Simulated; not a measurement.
# Phonons of TiO2 (Anatase, I4_1/amd) against volume, part 2 of 3

Aim: how do the optical modes of TiO2 (Anatase, I4_1/amd) move with volume?

DFT PBEsol, scalar-relativistic, plane waves, PAW; PAW set soft_1.

So far. Step 3 (Tight relaxation): The largest force component left is 0.0088 meV/Å and the pressure is 0.000 GPa, within the tolerances set. The cell now holds 11.32 Å³/atom.

### 4. Zone-centre response at rest

The modes at rest are the reference of the series, and the response to a field gives the dielectric tensor and the Born charges.

Input file input.yaml:

```yaml
crystal:
  lattice:
    - [-1.8848597724, 1.8848597724, 4.7778134689]
    - [1.8848597724, -1.8848597724, 4.7778134689]
    - [1.8848597724, 1.8848597724, -4.7778134689]
  atoms:
    - { symbol: O, position: [0.2074676723, 0.2074676723, 0.0] }
    - { symbol: O, position: [0.9574676723, 0.4574676723, 0.5] }
    - { symbol: O, position: [0.5425323277, 0.0425323277, 0.5] }
    - { symbol: O, position: [0.7925323277, 0.7925323277, 0.0] }
    - { symbol: Ti, position: [0.0, 0.0, 0.0] }
    - { symbol: Ti, position: [0.75, 0.25, 0.5] }
kpoints:
  mp_grid: { grid: [12, 12, 12] }
hamiltonian:
  xc: pbesol
  pseudopotentials: { kind: paw, paw: { folder: soft_1 }, xc_functional: pbe }
scf:
  occupations: { method: fixed }
output:
  eigenvalues: true
phonons:
  method: dfpt
  dielectric: true
  rigid_motions: translations
  raman: true
```

Command:

```console
$ dft run input.yaml --threads 8 --pin off --max-ram 16384MiB --backend cpu --events-out ev --progress --plain --runs-dir out
```

Numbers of over 12 decimals in the logs are rounded to 6 here.

What it wrote:

```text
[...]
Crystal: 6 atoms, lattice volume = 67.896 Å³
Basis set: ecut = 420 eV, 1315 PW (Γ), exchange–correlation on 80×80×80 points (8 copies of the dense FFT grid, shifted against one another)
Bands: 30, of which v1, the nominal top of the filled ones, is band 24 counted from 1 (23 counted from 0)
Symmetry: 16 space group operations
k-points: 868 of 1728 (irreducible under 1 space group operation, time reversal used)
[...]
SCF iter   1: F=—  HF=-7200.092980 eV  |F-HF|=—  |Δ(HF+E_count)|=         —  Δρ=5.44e-2  dr2=2.17e0  ethr=3.10e-3  ⟨swp⟩=3.6  Hψ=84261  notcnv=0  defer=1514
[...]
SCF iter  10: F=-7199.752615 eV  HF=-7199.752615 eV  |F-HF|=9.09e-13  |Δ(HF+E_count)|=   1.66e-9  Δρ=3.00e-7  dr2=2.76e-11  ethr=1.00e-12  ⟨swp⟩=12.1  Hψ=152848  notcnv=0
SCF 1 converged in 10 iterations: F = -7199.752615 eV  dr2 = 2.76e-11
[...]
NSCF: frozen V_eff on 3 k-points
DFPT response loops at Γ: preconditioner auto → Resta (q_TF=auto, 2.575 Å⁻¹)  ε∞=5.3 (no band partly filled); β = 1.00, the filter's whole step (`scf.mixing.beta` (0.50) is not read by the response loops at its default; to damp them type it under 1.00, their step now; it binds the ground state too); Broyden in place of MSR1
── the response to a field inside a basis, on 12×12×12 k-points: an SCF that follows is theirs, and a resumed run solves both again ──
Bands: 25, of which v1, the nominal top of the filled ones, is band 24 counted from 1 (23 counted from 0)
k-points: 159 of 1728
[...]
Eigensolver: Dense (159 Hₖ)
SCF iter   1: F=—  HF=-7199.735595 eV  |F-HF|=—  |Δ(HF+E_count)|=         —  Δρ=2.69e-4  dr2=1.13e-5  ethr=1.00e-1
[...]
SCF iter   6: F=-7199.735600 eV  HF=-7199.735600 eV  |F-HF|=4.00e-11  |Δ(HF+E_count)|=   4.41e-9  Δρ=1.82e-7  dr2=1.41e-11  ethr=4.06e-12
SCF 1 converged in 6 iterations: F = -7199.735600 eV  dr2 = 1.41e-11
[...]
SCF converged after 10 iterations
Free energy (F): -7199.752615 eV
[...]
Internal energy: -7199.752615 eV  (E = F + TS)
E sigma→0 (E₀):  -7199.752615 eV
Fermi energy:    7.181369 eV
[...]
--- Band table (eV; the first three rows and the last of 868) ---
  k-point 0: bands = [... 20 lower, 6.4120, 6.4120, 6.7145, 6.7145, 9.2967, 10.0452, 11.2478, 11.2478, ... 2 higher]
  k-point 1: bands = [... 20 lower, 6.2668, 6.3556, 6.4224, 6.8141, 9.6198, 10.0941, 10.9224, 11.0964, ... 2 higher]
  k-point 2: bands = [... 20 lower, 5.8385, 5.9917, 6.5261, 6.9390, 10.1434, 10.2717, 10.4794, 10.9218, ... 2 higher]
  k-point 867: bands = [... 20 lower, 5.9172, 5.9172, 7.0751, 7.0751, 9.6575, 9.6575, 11.0016, 11.0016, ... 2 higher]
--- Phonons (Γ-DFPT): 5 representative perturbations + reference, on 868 of 1728 k-points (Σ response iterations 18) ---
  k mesh reduced under 1 symmetry operation, with k and −k counted as one. Each operation leaves every solved perturbation unchanged. A smaller set is not considered because the run solves the response to a homogeneous field
  ASR residual: 1.090e-4 → 0.000e0 eV/Å²; symmetrization residual: 2.786e-5 eV/Å²
  ASR residual per site (eV/Å²): 1.09e-4 1.09e-4 1.09e-4 1.09e-4 8.23e-5 8.23e-5
  Γ frequencies (cm⁻¹): 0.00 0.00 0.00 133.87 133.87 168.30 168.30 227.80 227.80 329.24 372.99 418.42 418.42 490.02 512.43 538.03 619.05 619.05
  ε∞ (high-frequency dielectric tensor):
        6.852256     0.000000     0.000000
        0.000000     6.852256     0.000000
        0.000000     0.000000     6.278662
  ε⁰ (static dielectric tensor: ions relaxed, cell fixed):
       61.270883    -0.000000    -0.000000
       -0.000000    61.270883     0.000000
       -0.000000     0.000000    29.169564
  ε⁰ − ε∞ (ionic part):
       54.418627    -0.000000    -0.000000
       -0.000000    54.418627     0.000000
       -0.000000     0.000000    22.890902
  softest optical mode at Γ: 133.87 cm⁻¹; the repairs (sum rule, projections) moved no ω² at Γ by more than (3.22 cm⁻¹)²
  Born effective charges Z* (e; rows j = field, columns β = displacement):
    site 0:
        -1.11182    0.00000    0.00000
        -0.00000   -5.43482    0.00000
        -0.00000    0.00000   -2.86495
    site 1:
        -5.43482   -0.00000   -0.00000
         0.00000   -1.11182    0.00000
         0.00000    0.00000   -2.86495
    site 2:
        -1.11182   -0.00000    0.00000
        -0.00000   -5.43482    0.00000
        -0.00000   -0.00000   -2.86495
    site 3:
        -5.43482   -0.00000    0.00000
         0.00000   -1.11182   -0.00000
         0.00000   -0.00000   -2.86495
    site 4:
         6.54664    0.00000   -0.00000
         0.00000    6.54664    0.00000
         0.00000    0.00000    5.72989
    site 5:
         6.54664    0.00000    0.00000
         0.00000    6.54664   -0.00000
         0.00000    0.00000    5.72989
  Z* charge neutrality: 5.129e-3 e pre-enforcement
  solved inside a basis spanned on kpoints, on 12×12×12 k-points: ε∞ is read to err by 2.1e-2, Z* by 2.2e-2 e (field_mesh: kpoints solves on kpoints); Z* is corrected for what the basis lacks
  Raman tensors (in the event stream and the table raman_tensors.tsv): an entry may err by 6.6e-2 Å², one of the second-order susceptibility by 1.0e-18 pm/V (basis, points and sum rule); their sum over the sites missed zero by 7.105e-15 Å² ahead of its enforcement
  optical modes at Γ without the LO–TO term, one row a degenerate level:
      ω (cm⁻¹)  modes    IR ((D/Å)²/amu)  static Raman (Å⁴/amu)  depolarisation
        133.87      2             0.0000               711.3354           0.750
        168.30      2             0.0000                 1.4731           0.750
        227.80      2           145.9448                 0.0000               —
        329.24      1            78.9919                 0.0000               —
        372.99      1             0.0000               329.0744           0.750
        418.42      2           114.1848                 0.0000               —
        490.02      1             0.0000               117.1873           0.750
        512.43      1             0.0000               432.3572           0.187
        538.03      1             0.0000                 0.0000               —
        619.05      2             0.0000              1498.1004           0.750
  optical modes at Γ + LO–TO along q̂ = [1.0000, 0.0000, 0.0000]:
      ω (cm⁻¹)  modes    IR ((D/Å)²/amu)  static Raman (Å⁴/amu)  depolarisation
        133.87      2             0.0000               711.3354           0.750
        168.30      2             0.0000                 1.4731           0.750
        227.80      1            72.9724                 0.0000               —
        329.24      1            78.9919                 0.0000               —
        338.59      1             1.3928                 0.0000               —
        372.99      1             0.0000               329.0744           0.750
        418.42      1            57.0924                 0.0000               —
        490.02      1             0.0000               117.1873           0.750
        512.43      1             0.0000               432.3572           0.187
        538.03      1             0.0000                 0.0000               —
        619.05      2             0.0000              1498.1004           0.750
        841.78      1           128.6720                 0.0000               —
  optical modes at Γ + LO–TO along q̂ = [0.0000, 1.0000, 0.0000]:
      ω (cm⁻¹)  modes    IR ((D/Å)²/amu)  static Raman (Å⁴/amu)  depolarisation
        133.87      2             0.0000               711.3354           0.750
        168.30      2             0.0000                 1.4731           0.750
        227.80      1            72.9724                 0.0000               —
        329.24      1            78.9919                 0.0000               —
        338.59      1             1.3928                 0.0000               —
        372.99      1             0.0000               329.0744           0.750
        418.42      1            57.0924                 0.0000               —
        490.02      1             0.0000               117.1873           0.750
        512.43      1             0.0000               432.3572           0.187
        538.03      1             0.0000                 0.0000               —
        619.05      2             0.0000              1498.1004           0.750
        841.78      1           128.6720                 0.0000               —
  optical modes at Γ + LO–TO along q̂ = [0.0000, 0.0000, 1.0000]:
      ω (cm⁻¹)  modes    IR ((D/Å)²/amu)  static Raman (Å⁴/amu)  depolarisation
        133.87      2             0.0000               711.3354           0.750
        168.30      2             0.0000                 1.4731           0.750
        227.80      2           145.9448                 0.0000               —
        372.99      1             0.0000               329.0744           0.750
        418.42      2           114.1848                 0.0000               —
        490.02      1             0.0000               117.1873           0.750
        512.43      1             0.0000               432.3572           0.187
        538.03      1             0.0000                 0.0000               —
        619.05      2             0.0000              1498.1004           0.750
        709.66      1            78.9919                 0.0000               —
```

The job ended after 19 min (8 threads of Arm Neoverse N1, shared host; peak memory 7.4 GiB; 2.4 h of CPU time).

Reading the cycles: dr2 is the Hartree energy of the density residual (eV), the measure of convergence; HF is the Harris–Foulkes estimate of the energy, which meets the free energy F at convergence.

This step gave:

```
sum-rule residual before enforcement                    : 1.09e-4 eV/Å²
miss of the charge sum rule                             : 0.005129 e
estimated error of the dielectric tensor                : 0.02091
estimated error of the Born charges                     : 0.02171 e
point group                                             : 4/mmm
highest optical mode at the zone centre (no LO-TO term) : 619.0 cm⁻¹
lowest optical zone-centre mode                         : 133.9 cm⁻¹
mean high-frequency dielectric constant                 : 6.661
largest Born charge (third of the trace)                : 6.274 e
mean static dielectric constant                         : 50.57
top of the zone-centre spectrum with the field          : 841.8 cm⁻¹
```

Without the LO-TO term. Patterns of degenerate modes are one choice out of their space. Modes at Γ, with each element's share of the kinetic energy:

| mode | frequency (cm⁻¹) | symmetry | O % | Ti % |
| --- | --- | --- | --- | --- |
| 1 | 0.0 | acoustic | 40 | 60 |
| 2 | 0.0 | acoustic | 40 | 60 |
| 3 | 0.0 | acoustic | 40 | 60 |
| 4 | 133.9 | Eg | 1 | 99 |
| 5 | 133.9 | Eg | 1 | 99 |
| 6 | 168.3 | Eg | 100 | 0 |
| 7 | 168.3 | Eg | 100 | 0 |
| 8 | 227.8 | Eu | 62 | 38 |
| 9 | 227.8 | Eu | 62 | 38 |
| 10 | 329.2 | A2u | 60 | 40 |
| 11 | 373.0 | B1g | 0 | 100 |
| 12 | 418.4 | Eu | 98 | 2 |
| 13 | 418.4 | Eu | 98 | 2 |
| 14 | 490.0 | B1g | 100 | 0 |
| 15 | 512.4 | A1g | 100 | 0 |
| 16 | 538.0 | B2u | 100 | 0 |
| 17 | 619.0 | Eg | 100 | 0 |
| 18 | 619.0 | Eg | 100 | 0 |

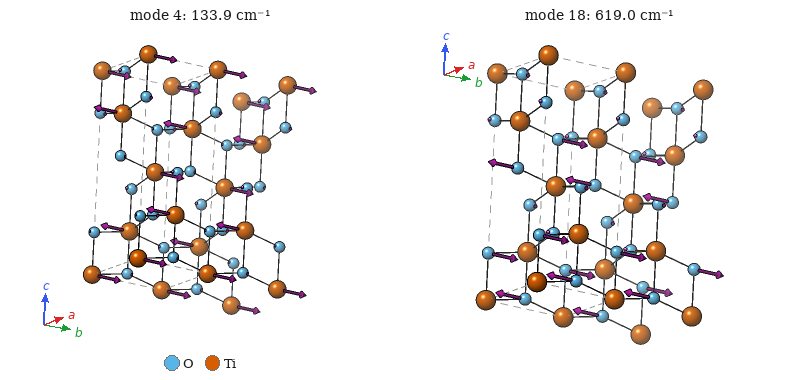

Displacement patterns of modes 4 and 18 at Γ; arrows are exaggerated. 1×2×1 conventional cells are drawn. Some periodic images of atoms are drawn too.

Optical modes at the zone centre, without and with the macroscopic field of the longitudinal modes; each column is sorted by frequency, so a row need not hold one and the same mode. Modes with and without the field, by row:

| rank among optical modes | no field (cm⁻¹) | q along (1, 0, 0) (cm⁻¹) | q along (0, 0, 1) (cm⁻¹) |
| --- | --- | --- | --- |
| 1 | 133.9 | 133.9 | 133.9 |
| 2 | 133.9 | 133.9 | 133.9 |
| 3 | 168.3 | 168.3 | 168.3 |
| 4 | 168.3 | 168.3 | 168.3 |
| 5 | 227.8 | 227.8 | 227.8 |
| 6 | 227.8 | 329.2 | 227.8 |
| 7 | 329.2 | 338.6 | 373 |
| 8 | 373 | 373 | 418.4 |
| 9 | 418.4 | 418.4 | 418.4 |
| 10 | 418.4 | 490 | 490 |
| 11 | 490 | 512.4 | 512.4 |
| 12 | 512.4 | 538 | 538 |
| 13 | 538 | 619 | 619 |
| 14 | 619 | 619 | 619 |
| 15 | 619 | 841.8 | 709.7 |

Born charge (rows field, columns displacement) (e), principal values of the symmetric part by kind of site:

| atom | atoms with these values | low | middle | high | mean |
| --- | --- | --- | --- | --- | --- |
| O1 | 4 | -5.43 | -2.86 | -1.11 | -3.14 |
| Ti5 | 2 | 5.73 | 6.55 | 6.55 | 6.27 |

In full for O1:

```
-1.11  0.00  0.00
 0.00 -5.43  0.00
 0.00  0.00 -2.86
```

High-frequency dielectric tensor:

```
6.85 0.00 0.00
0.00 6.85 0.00
0.00 0.00 6.28
```

Static dielectric tensor (ions relaxed, fixed cell):

```
61.27  0.00  0.00
 0.00 61.27  0.00
 0.00  0.00 29.17
```

Transverse modes. Lines of the infrared spectrum (strongest = 100):

| position (cm⁻¹) | label | relative intensity |
| --- | --- | --- |
| 134 | Eg | 0.0 |
| 168 | Eg | 0.0 |
| 228 | Eu | 100 |
| 329 | A2u | 54 |
| 373 | B1g | 0.0 |
| 418 | Eu | 78 |
| 490 | B1g | 0.0 |
| 512 | A1g | 0.0 |
| 538 | B2u | 0.0 |
| 619 | Eg | 0.0 |

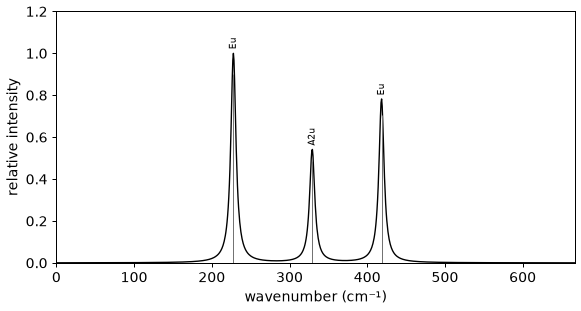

The infrared spectrum, broadened with Lorentzians of width 8 cm⁻¹; bars mark the lines.

Activity x (w_L - w)^4 (n + 1)/w, 532 nm, 300 K; modes without the macroscopic field alone. Lines of the Raman spectrum (strongest = 100):

| position (cm⁻¹) | label | relative intensity |
| --- | --- | --- |
| 134 | Eg | 100 |
| 168 | Eg | 0.1 |
| 228 | Eu | 0.0 |
| 329 | A2u | 0.0 |
| 373 | B1g | 9.0 |
| 418 | Eu | 0.0 |
| 490 | B1g | 2.2 |
| 512 | A1g | 7.6 |
| 538 | B2u | 0.0 |
| 619 | Eg | 20 |

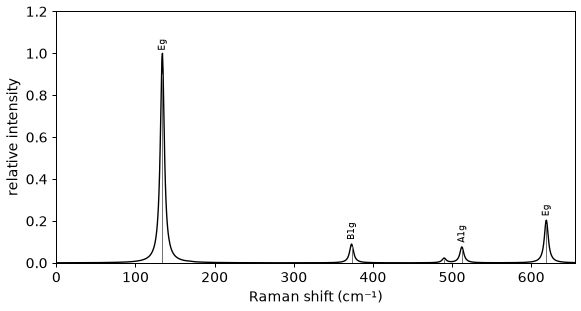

The Raman spectrum, broadened with Lorentzians of width 6 cm⁻¹; bars mark the lines.

Before it was imposed, the acoustic sum rule was missed by 1.1e-4 eV/Å² and the charge sum rule by 0.0051 e. Small misses are needed for a sound result but don't prove that mesh and cutoff are converged. The lowest optical mode is real, 134 cm⁻¹.

### 5. A member of the series: 1.06 times the volume at rest

The cell is set to 1.06 times the volume at rest, and shape and atoms relax at that volume.

input.yaml, the sections that differ from step 4:

```yaml
crystal:
  lattice:
    - [-1.9098065598, 1.9098065598, 4.933037143]
    - [1.9098065598, -1.9098065598, 4.933037143]
    - [1.9098065598, 1.9098065598, -4.933037143]
  atoms:
    - { symbol: O, position: [0.2044845001, 0.2044845001, 0.0] }
    - { symbol: O, position: [0.9544845001, 0.4544845001, 0.5] }
    - { symbol: O, position: [0.5455154999, 0.0455154999, 0.5] }
    - { symbol: O, position: [0.7955154999, 0.7955154999, 0.0] }
    - { symbol: Ti, position: [0.0, 0.0, 0.0] }
    - { symbol: Ti, position: [0.75, 0.25, 0.5] }
output:
  forces: true
  stress: true
  eigenvalues: true
relax:
  adjacent_minimum: "off"
  f_tol: 0.001
  max_steps: 60
  cell: { stress_tol: 0.01, fix: [volume] }
# kpoints, hamiltonian, scf: as in step 4
# phonons: removed
```

What it wrote:

```text
[...]
Crystal: 6 atoms, lattice volume = 71.970 Å³
Basis set: ecut = 420 eV, 1389 PW (Γ), FFT grids on a1+a3, a2+a3, a3, exchange–correlation on 54×54×80 points (8 copies of the dense FFT grid, shifted against one another)
Bands: 30, of which v1, the nominal top of the filled ones, is band 24 counted from 1 (23 counted from 0)
Symmetry: 16 space group operations
[...]
cell:  # Å, volume = 71.9703 Å³
    - [-1.905402, 1.905402, 4.955871]
    - [1.905402, -1.905402, 4.955871]
    - [1.905402, 1.905402, -4.955871]
  atoms:
    - { symbol: O, position: [0.203290, 0.203290, 0] }
    - { symbol: O, position: [0.953290, 0.453290, 0.5] }
    - { symbol: O, position: [0.546710, 0.046710, 0.500000] }
    - { symbol: O, position: [0.796710, 0.796710, 0] }
    - { symbol: Ti, position: [0, 0, 0] }
    - { symbol: Ti, position: [0.75, 0.250000, 0.500000] }
[key lines of the parts left out:]
SCF converged after 6 iterations
Free energy (F): -7199.623247 eV
Fermi energy:    6.388031 eV
P = ⅓ Tr σ = -9.8167 GPa (-98.167 kbar)
```

Elapsed: 38 s, on 8 threads; peak memory 0.64 GiB.

Step by step:

| step | energy less that of the first step (eV) | largest force component (eV/Å) | pressure (GPa) | volume (Å³) |
| --- | --- | --- | --- | --- |
| 1 | 0.0000 | 0.0958 | -10.27 | 71.97 |
| 2 | -0.0016 | 0.0399 | -10.02 | 71.97 |
| 3 | -0.0019 | 0.0039 | -9.82 | 71.97 |
| 4 | -0.0019 | 0.0020 | -9.83 | 71.97 |
| 5 | -0.0019 | 0.0001 | -9.83 | 71.97 |
| 6* | -0.0020 | 0.0001 | -9.83 | 71.97 |
| 7 | -0.0020 | 0.0000 | -9.82 | 71.97 |
| 8* | -0.0020 | 0.0000 | -9.82 | 71.97 |

Relaxation steps marked * repeat the geometry before them on a plane-wave basis chosen anew for their cell, so energy and pressure can jump there.

Forces are held to the 16 operations that the run works with; a distortion that breaks them can't arise in this run.

| conventional cell, symmetrised | before | after | change |
| --- | --- | --- | --- |
| a (Å) | 3.820 | 3.811 | -0.2 % |
| b (Å) | 3.820 | 3.811 | -0.2 % |
| c (Å) | 9.866 | 9.912 | +0.5 % |
| volume (Å³/atom) | 12.00 | 12.00 | +0.0 % |

The atoms that moved most (Å, as changes of fractional coordinates times the final cell):

| atom | dx | dy | dz | length |
| --- | --- | --- | --- | --- |
| O4 | 0.000 | 0.000 | 0.012 | 0.012 |
| O3 | 0.000 | 0.000 | 0.012 | 0.012 |
| O2 | 0.000 | 0.000 | -0.012 | 0.012 |
| O1 | 0.000 | 0.000 | -0.012 | 0.012 |

The relaxed structure:

```cif
data_structure
_symmetry_space_group_name_H-M 'P 1'
_symmetry_Int_Tables_number 1
_cell_length_a 5.6411
_cell_length_b 5.6411
_cell_length_c 5.6411
_cell_angle_alpha 140.518
_cell_angle_beta 140.518
_cell_angle_gamma 57.068
_cell_volume 71.97
loop_
_atom_site_label
_atom_site_type_symbol
_atom_site_fract_x
_atom_site_fract_y
_atom_site_fract_z
_atom_site_occupancy
O1 O 0.20329 0.20329 0.00000 1
O2 O 0.95329 0.45329 0.50000 1
O3 O 0.54671 0.04671 0.50000 1
O4 O 0.79671 0.79671 0.00000 1
Ti5 Ti 0.00000 0.00000 0.00000 1
Ti6 Ti 0.75000 0.25000 0.50000 1
```

This step gave:

- pressure: -9.817 GPa
- gap on the k-mesh: 2.143 eV
- volume per atom: 12.00 Å³

The largest force component left is 0.010 meV/Å, at a pressure of -9.82 GPa.

(Continued in part 3 of 3.)

[Logs are printed without paths, hosts, clocks, repeated set-up lines and the standing remarks that a program may print on its own settings, such as how far it seeks lower states.]

[Hosts, paths, dates, database ids (printed as entryN), source tags and the programs' standing remarks are cut or masked in the printed files.]
